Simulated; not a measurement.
# Counting the atoms in a cell of Ca

Ca in the tetragonal space group I4/mmm, a = 4.327 Å and c = 4.307 Å. The picture shows the structure after relaxing cell and atoms with PBEsol.

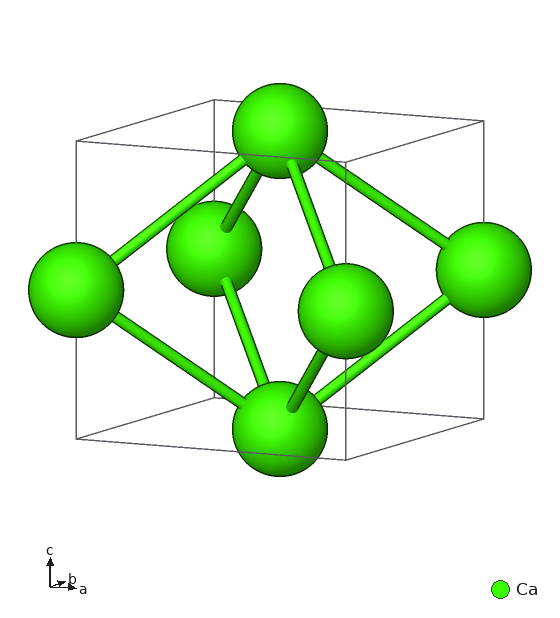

The picture shows more atoms than one cell owns: a corner is shared by eight cells, an edge by four and a face by two. That gives:

| element | place | drawn | share of each | atoms |
| --- | --- | --- | --- | --- |
| Ca | on an edge | 4 | 1/4 | 1 |
| Ca | on a face | 2 | 1/2 | 1 |

So the cell holds 2 Ca.

Its volume is 80.64 Å³ and the atoms in it weigh 80.16 u, so the density is 80.16 × 1.6605 / 80.64 = 1.65 g/cm³.

This is not the usual form of Ca, which has the space group Fm3̄m.

The run (cell relaxation, PBEsol, Ca, 1 atom, k-mesh 12×12×12, cutoff 420 eV) took 4.2 s on 4 threads of Arm Neoverse V1, shared host.
